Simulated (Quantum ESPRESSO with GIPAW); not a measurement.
# LiH₂PO₄: what parts the ¹⁷O shieldings of O(3) and O(1)

LiH₂PO₄ in the orthorhombic space group Pna2₁. Shieldings were computed by the GIPAW method with PBEsol in Quantum ESPRESSO, after the atoms had been relaxed with PBEsol-D3(BJ) in the given cell. The method adds up four parts: the currents of the core electrons, of the valence electrons as smooth waves, and two corrections for what these waves miss close to the nucleus, one diamagnetic and one paramagnetic.

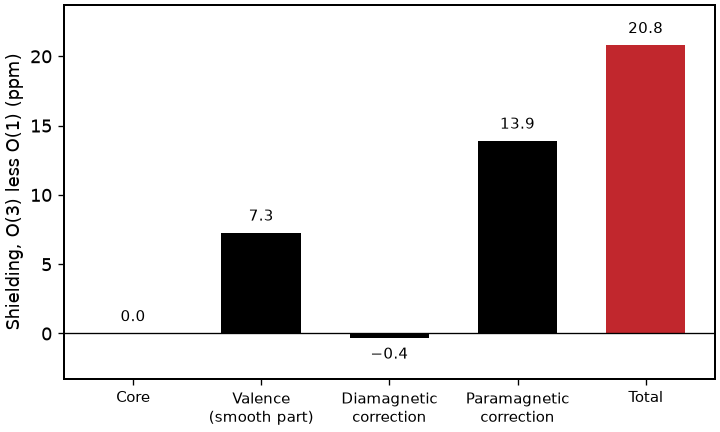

| site | neighbours | core | valence | diamagnetic corr. | paramagnetic corr. | shielding (ppm) |
| --- | --- | --- | --- | --- | --- | --- |
| O(1) | the oxygen of a hydroxyl group | 270.5 | 39.9 | 18.0 | −179.4 | 149.0 |
| O(2) | one P and one Li at 1.53 to 1.97 Å | 270.5 | 42.8 | 17.7 | −174.9 | 156.1 |
| O(4) | the oxygen of a hydroxyl group | 270.5 | 46.2 | 18.0 | −165.1 | 169.5 |
| O(3) | one P and two Li at 1.51 to 1.96 Å | 270.5 | 47.1 | 17.7 | −165.5 | 169.8 |

O(3) is shielded by 20.8 ppm more than O(1). Most of this, 13.9 ppm, comes from the paramagnetic correction. The core part is that of the free atom and so the same on both. Paramagnetic currents need empty states that the field can mix in, so they answer to bonding far more than diamagnetic ones do.

Measured cost of this study's runs, whether or not they are used above (PBEsol, LiPH2O4, 32 atoms, k-mesh 3×2×2, cutoff 40 Ry), all on 8 MPI ranks of Arm Neoverse V2, shared host:

| program | run | wall time |
| --- | --- | --- |
| Quantum ESPRESSO's pw.x | SCF | 60 s |
| Quantum ESPRESSO's gipaw.x | NMR shieldings | 3.8 min |

Each time is that of one step. Some steps read the files of earlier runs, which need not all be listed here.

[This study's Quantum ESPRESSO runs used a patched development version (8.0dev).]
